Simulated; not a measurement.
# CdI₂ and HgI₂ side by side

CdI₂ and HgI₂ in single layers of one structure, both calculated with the PBE functional. They differ in one element alone, Cd and Hg, which stand in one column of the periodic table. Each panel has its zero at its own valence-band top.

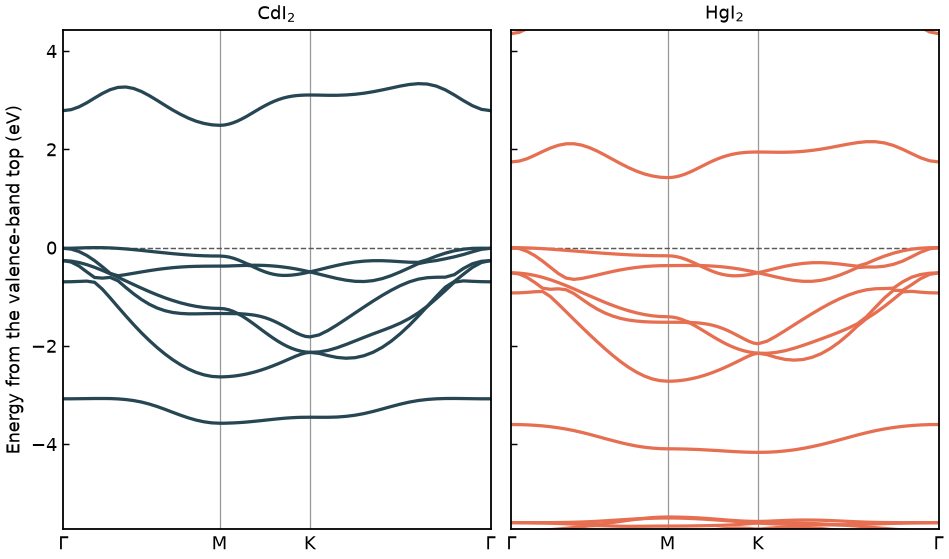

```
compound  a (Å)  gap on the path (eV)      kind                                     valence top  conduction bottom
    CdI₂   4.33                  2.49  indirect  between Γ and M (about 20 % of the way from Γ)                  M
    HgI₂   4.37                  1.42  indirect                                               Γ                  M
```

From CdI₂ to HgI₂ the gap falls, from 2.49 to 1.42 eV. Both gaps are indirect on this path. Spin–orbit coupling is left out, which matters most for the heaviest of them.

What the underlying runs cost (SCF and bands, PBE, 3 atoms, k-mesh 7×7×1, cutoff 420 eV), on shared hosts:

| formula | hardware | wall time |
| --- | --- | --- |
| CdI2 | 4 threads of Intel Xeon 6975P-C (Granite Rapids) | 2.7 s |
| HgI2 | 4 threads of AMD EPYC 9R45 (Zen 5) | 1.4 s |
